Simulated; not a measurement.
# Which axis? Three views of K₂SnO₃

K₂SnO₃, orthorhombic, space group Pnma (No. 62), with a = 5.758 Å, b = 10.345 Å and c = 7.033 Å. The picture shows the structure after relaxing cell and atoms with r²SCAN.

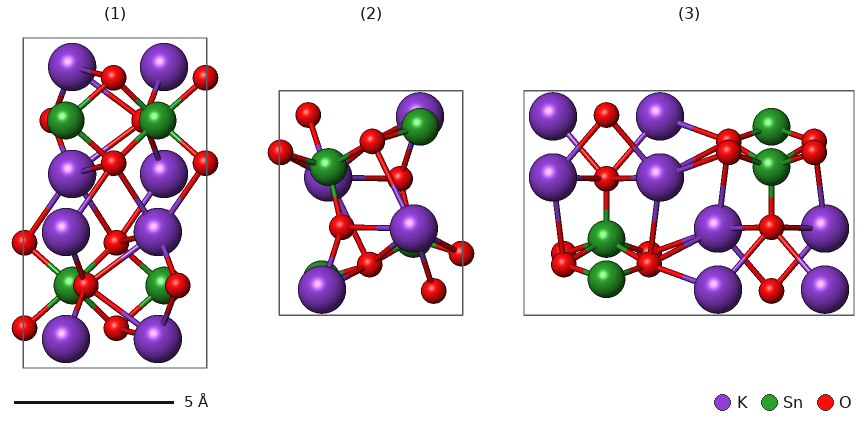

## Read from the plot

1. Panel (1) looks down which axis?
2. Panel (2) looks down which axis?
3. Panel (3) looks down which axis?

## Answers

1. Down c: its outline is spanned by a and b (5.76 by 10.34 Å), which the scale bar confirms.
2. Down b: its outline is spanned by a and c (5.76 by 7.03 Å), which the scale bar confirms.
3. Down a: its outline is spanned by b and c (10.34 by 7.03 Å), which the scale bar confirms.

Atoms that lie behind one another merge in such a view: the 24 balls drawn show at 24 places down a, 16 places down b and 24 places down c.

Whether K₂SnO₃ takes this structure at room conditions isn't tested here.

Measured cost: 59 s on 4 threads of Intel Xeon Platinum 8559C (Emerald Rapids), shared host (cell relaxation, r2SCAN, K2SnO3, 24 atoms, k-mesh 5×3×4, cutoff 500 eV).
